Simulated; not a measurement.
# C₈H₁₈O₂Sn: one molecule under many settings

Aim: run C₈H₁₈O₂Sn under a spread of inputs, and see what each costs and gives.

The runs use an electronic-structure code, Gaussian basis; the settings change from run to run.

## Step 1: The molecule

The geometry comes from an earlier relaxation with PBE0-D4 in a triple-zeta def2 set; it is a stationary point, not always the lowest conformer. Sn takes a core potential in def2 sets; no spin-orbit term is included.

SMILES `CC(C)(C)[O][Sn][O]C(C)(C)C`, 29 atoms, charge 0, spin multiplicity 1.

Atoms are counted from 1 here; the program's logs count them from 0.

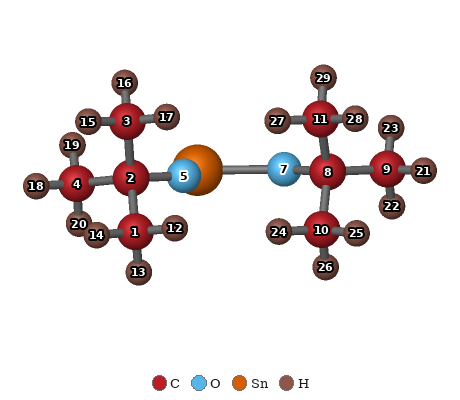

The geometry (carbon red, oxygen blue, tin orange, hydrogen brown); atoms are numbered from 1 in the order of the file.

## Step 2: PBEsol/def2-TZVPP

Options: D3(BJ) with three-body dispersion, high accuracy.

Input file in.yaml:

```yaml
crystal:
  periodic: [false, false, false]
  atoms:
    - {symbol: C, position_ang: [-1.506455, -1.587002, -1.889117]}
    - {symbol: C, position_ang: [-2.021646, -0.633768, -0.816960]}
    - {symbol: C, position_ang: [-2.565715, -1.423090, 0.368564]}
    - {symbol: C, position_ang: [-3.117958, 0.253210, -1.396601]}
    - {symbol: O, position_ang: [-0.919251, 0.121334, -0.361824]}
    - {symbol: Sn, position_ang: [-0.656227, 2.087437, -0.188540]}
    - {symbol: O, position_ang: [1.166537, 2.007570, 0.533152]}
    - {symbol: C, position_ang: [2.094211, 0.984063, 0.860597]}
    - {symbol: C, position_ang: [3.339739, 1.688383, 1.380886]}
    - {symbol: C, position_ang: [2.428659, 0.173282, -0.385747]}
    - {symbol: C, position_ang: [1.508241, 0.082566, 1.940627]}
    - {symbol: H, position_ang: [-0.707568, -2.208975, -1.480746]}
    - {symbol: H, position_ang: [-1.102239, -1.022837, -2.732949]}
    - {symbol: H, position_ang: [-2.302678, -2.239109, -2.257244]}
    - {symbol: H, position_ang: [-3.392074, -2.072642, 0.068674]}
    - {symbol: H, position_ang: [-2.925634, -0.741817, 1.143657]}
    - {symbol: H, position_ang: [-1.775220, -2.041409, 0.798215]}
    - {symbol: H, position_ang: [-3.955165, -0.346894, -1.760477]}
    - {symbol: H, position_ang: [-3.508081, 0.941520, -0.640165]}
    - {symbol: H, position_ang: [-2.738223, 0.841247, -2.237986]}
    - {symbol: H, position_ang: [4.112013, 0.966253, 1.658226]}
    - {symbol: H, position_ang: [3.743496, 2.353219, 0.614344]}
    - {symbol: H, position_ang: [3.092832, 2.288954, 2.258935]}
    - {symbol: H, position_ang: [1.534612, -0.328226, -0.760697]}
    - {symbol: H, position_ang: [3.186168, -0.583607, -0.166182]}
    - {symbol: H, position_ang: [2.820024, 0.832111, -1.165054]}
    - {symbol: H, position_ang: [0.613165, -0.418901, 1.568188]}
    - {symbol: H, position_ang: [2.231282, -0.677609, 2.247652]}
    - {symbol: H, position_ang: [1.243456, 0.676636, 2.818970]}
basis:
  gaussian: {orbitals: def2-TZVPP}
hamiltonian: {xc: {name: PBEsol}, dispersion: d3bjatm}
accuracy: high
```

The run is started by

```bash
> dft run in.yaml --threads 11 --pin off --events-out ev --progress --plain --max-ram 174080MiB --backend cuda --devices 0, --max-vram 75GiB
```

The program printed:

```text
Functional definition: PBEsol
  name "PBEsol"
  cite "Perdew et al., Phys. Rev. Lett. 100, 136406 (2008) doi:10.1103/PhysRevLett.100.136406"
  cite "Perdew, Burke & Ernzerhof, Phys. Rev. Lett. 77, 3865 (1996) doi:10.1103/PhysRevLett.77.3865"
  parent pbesol
  exchange = pbesol_x
  correlation = pbesol_c
11458 factors; integrals over basis functions are off by at most 1.6e-7 eV
mean field evaluation 1: about -18404.3433 eV, gradient 1.4e2 eV
mean field evaluation 2: about -18114.3063 eV, gradient 3.4e2 eV
mean field evaluation 4: about -18446.7804 eV, gradient 2.9e1 eV
mean field evaluation 8: about -18448.2254 eV, gradient 1.0e0 eV
mean field evaluation 16: about -18448.2286 eV, gradient 2.5e-3 eV
mean field -18448.22856683 eV, -677.9598951726 hartree, gradient 6.4e-8 eV, S^2 0.000000; 0 other end points of the search recorded, 0 dependent functions left out
reference -18448.22857315 eV, -677.9598954046 hartree; 52, 52 occupied and 560, 560 virtual orbitals, 11458 factors
Total energy: -18448.60564907 eV, -677.9737526894 hartree
```

It took 16 s on 1 × H100 with 11 threads of AMD EPYC 7R13, shared host; peak host memory 3 GiB.

## Step 3: r2SCAN0/def2-mTZVPP

This run has D3(BJ) dispersion.

in.yaml, as its differences from that of step 2:

```diff
@@ -33,4 +33,4 @@
 basis:
-  gaussian: {orbitals: def2-TZVPP}
-hamiltonian: {xc: {name: PBEsol}, dispersion: d3bjatm}
-accuracy: high
+  gaussian: {orbitals: def2-mTZVPP}
+hamiltonian: {xc: {name: r2SCAN0}, dispersion: d3bj}
+output: {forces: true}
```

Launched as before.

The program printed:

```text
Warning: the engine holds no damping parameters fitted to this dispersion correction and functional, so the run takes those fitted to r2scan0 beside the three-body term, which d3bj leaves out (hamiltonian.dispersion, under Limitations)
Functional definition: r2SCAN0
  name "r2SCAN0"
  cite "Bursch, Neugebauer, Ehlert & Grimme, J. Chem. Phys. 156, 134105 (2022) doi:10.1063/5.0086040"
  cite "Furness, Kaplan, Ning, Perdew & Sun, J. Phys. Chem. Lett. 11, 8208 (2020) doi:10.1021/acs.jpclett.0c02405"
  cite "Furness, Kaplan, Ning, Perdew & Sun, J. Phys. Chem. Lett. 11, 9248 (2020) doi:10.1021/acs.jpclett.0c03077"
  parent r2scan
  parameter a = 0.25
  parameter k0 = 0.174
  parameter k1 = 0.065
  parameter a1 = 4.9479
  exchange = (1 - a)*r2scan_x(k0 = k0, k1 = k1, a1 = a1) + a*exact_x
  correlation = r2scan_c
3132 factors; integrals over basis functions are off by at most 1.2e-3 eV
mean field evaluation 1: about -18490.3105 eV, gradient 1.0e2 eV
mean field evaluation 2: about -18432.2716 eV, gradient 1.9e2 eV
mean field evaluation 4: about -18513.5397 eV, gradient 9.3e0 eV
mean field evaluation 8: about -18514.3129 eV, gradient 1.7e0 eV
mean field evaluation 16: about -18514.3200 eV, gradient 7.7e-4 eV
mean field -18514.32005016 eV, -680.3887123864 hartree, gradient 5.7e-5 eV, S^2 0.000000; 0 other end points of the search recorded, 0 dependent functions left out
the calculation of the forces begins
reference -18514.32006384 eV, -680.3887128892 hartree; 52, 52 occupied and 274, 274 virtual orbitals, 3132 factors
Total energy: -18514.62862716 eV, -680.4000523822 hartree
Atom 0 at    -1.506455    -1.587002    -1.889117 Å, force     0.029116    -0.050222    -0.066966 eV/Å
Atom 1 at    -2.021646    -0.633768    -0.816960 Å, force    -0.028322    -0.049766    -0.009328 eV/Å
Atom 2 at    -2.565715    -1.423090     0.368564 Å, force    -0.034486    -0.040553     0.069013 eV/Å
Atom 3 at    -3.117958     0.253210    -1.396601 Å, force    -0.064380     0.056058    -0.032816 eV/Å
Atom 4 at    -0.919251     0.121334    -0.361824 Å, force    -0.006218    -0.097656    -0.006376 eV/Å
Atom 5 at    -0.656227     2.087437    -0.188540 Å, force    -0.118408     0.119310    -0.043286 eV/Å
Atom 6 at     1.166537     2.007570     0.533152 Å, force     0.123750    -0.040601     0.047262 eV/Å
Atom 7 at     2.094211     0.984063     0.860597 Å, force     0.029740    -0.056011     0.009962 eV/Å
Atom 8 at     3.339739     1.688383     1.380886 Å, force     0.078640     0.044075     0.032631 eV/Å
Atom 9 at     2.428659     0.173282    -0.385747 Å, force     0.024526    -0.036395    -0.064562 eV/Å
Atom 10 at     1.508241     0.082566     1.940627 Å, force    -0.026605    -0.041512     0.060551 eV/Å
Atom 11 at    -0.707568    -2.208975    -1.480746 Å, force    -0.089635     0.079306    -0.038750 eV/Å
Atom 12 at    -1.102239    -1.022837    -2.732949 Å, force    -0.044835    -0.057959     0.104062 eV/Å
Atom 13 at    -2.302678    -2.239109    -2.257244 Å, force     0.085793     0.078563     0.049357 eV/Å
Atom 14 at    -3.392074    -2.072642     0.068674 Å, force     0.096342     0.076608     0.024421 eV/Å
Atom 15 at    -2.925634    -0.741817     1.143657 Å, force     0.048674    -0.070744    -0.093262 eV/Å
Atom 16 at    -1.775220    -2.041409     0.798215 Å, force    -0.082840     0.077631    -0.054262 eV/Å
Atom 17 at    -3.955165    -0.346894    -1.760477 Å, force     0.101395     0.060447     0.045097 eV/Å
Atom 18 at    -3.508081     0.941520    -0.640165 Å, force     0.048069    -0.082579    -0.075357 eV/Å
Atom 19 at    -2.738223     0.841247    -2.237986 Å, force    -0.030742    -0.070356     0.093141 eV/Å
Atom 20 at     4.112013     0.966253     1.658226 Å, force    -0.096207     0.076528    -0.035016 eV/Å
Atom 21 at     3.743496     2.353219     0.614344 Å, force    -0.055123    -0.079394     0.087921 eV/Å
Atom 22 at     3.092832     2.288954     2.258935 Å, force     0.021923    -0.071766    -0.107038 eV/Å
Atom 23 at     1.534612    -0.328226    -0.760697 Å, force     0.081676     0.059706     0.049105 eV/Å
Atom 24 at     3.186168    -0.583607    -0.166182 Å, force    -0.086536     0.088997    -0.015568 eV/Å
Atom 25 at     2.820024     0.832111    -1.165054 Å, force    -0.049838    -0.065668     0.092613 eV/Å
Atom 26 at     0.613165    -0.418901     1.568188 Å, force     0.091925     0.061543     0.025053 eV/Å
Atom 27 at     2.231282    -0.677609     2.247652 Å, force    -0.076053     0.090155    -0.041769 eV/Å
Atom 28 at     1.243456     0.676636     2.818970 Å, force     0.028657    -0.057745    -0.105831 eV/Å
Dipole moment:    -0.362405    -0.053380    -0.146563 e Å
```

Run time: 6.5 s. Hardware: 1 × H100 with 11 threads of AMD EPYC 7R13, shared host.

Largest force 0.174 eV/Å, dipole 1.90 D.

## Step 4: r2SCAN/def2-TZVP

Set apart from the defaults: D4 dispersion, the search for lower states set to off.

in.yaml, as its differences from that of step 3:

```diff
@@ -33,4 +33,5 @@
 basis:
-  gaussian: {orbitals: def2-mTZVPP}
-hamiltonian: {xc: {name: r2SCAN0}, dispersion: d3bj}
+  gaussian: {orbitals: def2-TZVP}
+hamiltonian: {xc: {name: r2SCAN}, dispersion: d4}
+scf: {lower_state_search: off}
 output: {forces: true}
```

Launched as before.

The program printed, shortened:

```text
Functional definition: r2SCAN
  name "r2SCAN"
  cite "Furness, Kaplan, Ning, Perdew & Sun, J. Phys. Chem. Lett. 11, 8208 (2020) doi:10.1021/acs.jpclett.0c02405"
  cite "Furness, Kaplan, Ning, Perdew & Sun, J. Phys. Chem. Lett. 11, 9248 (2020) doi:10.1021/acs.jpclett.0c03077"
  parent r2scan
[...]
2922 factors; their error is unknown
[...]
mean field -18517.22073927 eV, -680.4953107452 hartree, gradient 4.3e-6 eV, S^2 0.000000; 0 other end points of the search recorded, 0 dependent functions left out
[...]
reference -18517.22075925 eV, -680.4953114794 hartree; 52, 52 occupied and 416, 416 virtual orbitals, 2922 factors
Total energy: -18517.46216331 eV, -680.5041829149 hartree
Atom 0 at    -1.506455    -1.587002    -1.889117 Å, force     0.060320    -0.087960    -0.095929 eV/Å
Atom 1 at    -2.021646    -0.633768    -0.816960 Å, force    -0.207019    -0.105851    -0.089512 eV/Å
[...]
Atom 21 at     3.743496     2.353219     0.614344 Å, force     0.003363     0.007262    -0.009881 eV/Å
Atom 22 at     3.092832     2.288954     2.258935 Å, force    -0.004525     0.006510     0.009865 eV/Å
Atom 23 at     1.534612    -0.328226    -0.760697 Å, force    -0.015630    -0.006688    -0.004572 eV/Å
Atom 24 at     3.186168    -0.583607    -0.166182 Å, force     0.010784    -0.008706     0.006402 eV/Å
Atom 25 at     2.820024     0.832111    -1.165054 Å, force     0.003332     0.011266    -0.010872 eV/Å
Atom 26 at     0.613165    -0.418901     1.568188 Å, force    -0.013761    -0.006021    -0.007517 eV/Å
Atom 27 at     2.231282    -0.677609     2.247652 Å, force     0.012575    -0.008288     0.002376 eV/Å
Atom 28 at     1.243456     0.676636     2.818970 Å, force    -0.005357     0.010595     0.010970 eV/Å
Dipole moment:    -0.347673    -0.070380    -0.140467 e Å
Checks for a lower state left out: stability, starts, cluster_reference, orbital_swaps, neighbouring_geometries, increment
```

Wall time 4.1 s (1 × H100 with 11 threads of AMD EPYC 7R13, shared host).

Largest force 0.280 eV/Å, dipole 1.83 D.

## Step 5: B3LYP5/def2-TZVPD

in.yaml, as its differences from that of step 4:

```diff
@@ -33,5 +33,3 @@
 basis:
-  gaussian: {orbitals: def2-TZVP}
-hamiltonian: {xc: {name: r2SCAN}, dispersion: d4}
-scf: {lower_state_search: off}
-output: {forces: true}
+  gaussian: {orbitals: def2-TZVPD}
+hamiltonian: {xc: {name: B3LYP5}}
```

The command is unchanged.

The program printed, shortened:

```text
Functional definition: B3LYP5
  name "B3LYP5"
  cite "Stephens, Devlin, Chabalowski & Frisch, J. Phys. Chem. 98, 11623 (1994) doi:10.1021/j100096a001"
  cite "Becke, Phys. Rev. A 38, 3098 (1988) doi:10.1103/PhysRevA.38.3098"
  cite "Lee, Yang & Parr, Phys. Rev. B 37, 785 (1988) doi:10.1103/PhysRevB.37.785"
  cite "Vosko, Wilk & Nusair, Can. J. Phys. 58, 1200 (1980) doi:10.1139/p80-159"
[...]
3142 factors; their error is unknown
[...]
mean field -18514.27807938 eV, -680.3871699889 hartree, gradient 3.0e-5 eV, S^2 0.000000; 0 other end points of the search recorded, 0 dependent functions left out
reference -18514.27850007 eV, -680.3871854490 hartree; 52, 52 occupied and 542, 542 virtual orbitals, 3142 factors
Total energy: -18514.27850007 eV, -680.3871854490 hartree
```

Wall time 4.8 s (1 × H100 with 11 threads of AMD EPYC 7R13, shared host).

## Step 6: SPW92/STO-3G

Options: finite nuclei.

in.yaml, as its differences from that of step 5:

```diff
@@ -33,3 +33,3 @@
 basis:
-  gaussian: {orbitals: def2-TZVPD}
-hamiltonian: {xc: {name: B3LYP5}}
+  gaussian: {orbitals: STO-3G, nuclear_model: gaussian}
+hamiltonian: {xc: {name: SPW92}}
```

The run is started by

```bash
> dft run in.yaml --threads 11 --pin off --events-out ev --progress --plain --max-ram 174080MiB --backend cpu
```

The program printed:

```text
Functional definition: SPW92
  name "SPW92"
  cite "Dirac, Proc. Camb. Phil. Soc. 26, 376 (1930) doi:10.1017/S0305004100016108"
  cite "Slater, Phys. Rev. 81, 385 (1951) doi:10.1103/PhysRev.81.385"
  cite "Perdew & Wang, Phys. Rev. B 45, 13244 (1992) doi:10.1103/PhysRevB.45.13244"
  exchange = slater_x
  correlation = pw_c
1359 factors; integrals over basis functions are off by at most 3.8e-5 eV
mean field evaluation 1: about -174579.4371 eV, gradient 2.6e1 eV
mean field evaluation 2: about -174562.4229 eV, gradient 7.7e1 eV
mean field evaluation 4: about -174581.3651 eV, gradient 1.2e1 eV
mean field evaluation 8: about -174581.5064 eV, gradient 7.3e-1 eV
mean field evaluation 16: about -174581.5085 eV, gradient 5.2e-5 eV
mean field -174581.50851461 eV, -6415.7521023153 hartree, gradient 6.3e-5 eV, S^2 0.000000; 0 other end points of the search recorded, 0 dependent functions left out
reference -174581.50855254 eV, -6415.7521037092 hartree; 66, 66 occupied and 29, 29 virtual orbitals, 1359 factors
Total energy: -174581.50855254 eV, -6415.7521037092 hartree
```

Wall time 1.1 s (11 threads of AMD EPYC 7R13, shared host).

## Step 7: SPW92/STO-3G

in.yaml, as its differences from that of step 6:

```diff
@@ -33,3 +33,4 @@
 basis:
-  gaussian: {orbitals: STO-3G, nuclear_model: gaussian}
+  gaussian: {orbitals: STO-3G}
 hamiltonian: {xc: {name: SPW92}}
+output: {forces: true}
```

Launched as before.

The program printed, shortened:

```text
Functional definition: SPW92
  name "SPW92"
  cite "Dirac, Proc. Camb. Phil. Soc. 26, 376 (1930) doi:10.1017/S0305004100016108"
  cite "Slater, Phys. Rev. 81, 385 (1951) doi:10.1103/PhysRev.81.385"
  cite "Perdew & Wang, Phys. Rev. B 45, 13244 (1992) doi:10.1103/PhysRevB.45.13244"
[...]
1359 factors; integrals over basis functions are off by at most 3.8e-5 eV
[...]
mean field -174582.81643824 eV, -6415.8001676222 hartree, gradient 6.2e-5 eV, S^2 0.000000; 0 other end points of the search recorded, 0 dependent functions left out
[...]
reference -174582.81647617 eV, -6415.8001690161 hartree; 66, 66 occupied and 29, 29 virtual orbitals, 1359 factors
Total energy: -174582.81647617 eV, -6415.8001690161 hartree
Atom 0 at    -1.506455    -1.587002    -1.889117 Å, force     0.240189    -0.562439    -0.631386 eV/Å
[...]
Atom 19 at    -2.738223     0.841247    -2.237986 Å, force     0.178371     0.160602    -0.201752 eV/Å
Atom 20 at     4.112013     0.966253     1.658226 Å, force     0.225406    -0.240956     0.079786 eV/Å
Atom 21 at     3.743496     2.353219     0.614344 Å, force     0.132044     0.205393    -0.274025 eV/Å
Atom 22 at     3.092832     2.288954     2.258935 Å, force    -0.096351     0.182849     0.303211 eV/Å
Atom 23 at     1.534612    -0.328226    -0.760697 Å, force    -0.490318    -0.177601    -0.113729 eV/Å
Atom 24 at     3.186168    -0.583607    -0.166182 Å, force     0.236786    -0.245378     0.077264 eV/Å
Atom 25 at     2.820024     0.832111    -1.165054 Å, force     0.111914     0.211213    -0.246368 eV/Å
Atom 26 at     0.613165    -0.418901     1.568188 Å, force    -0.434163    -0.171398    -0.265207 eV/Å
Atom 27 at     2.231282    -0.677609     2.247652 Å, force     0.231314    -0.246074     0.089200 eV/Å
Atom 28 at     1.243456     0.676636     2.818970 Å, force    -0.092301     0.191459     0.269851 eV/Å
Dipole moment:    -0.049502    -0.332891    -0.030678 e Å
```

Run time: 1.8 s. Hardware: 11 threads of AMD EPYC 7R13, shared host.

Largest force 3.296 eV/Å, dipole 1.62 D.

[end of part 1 of 2]
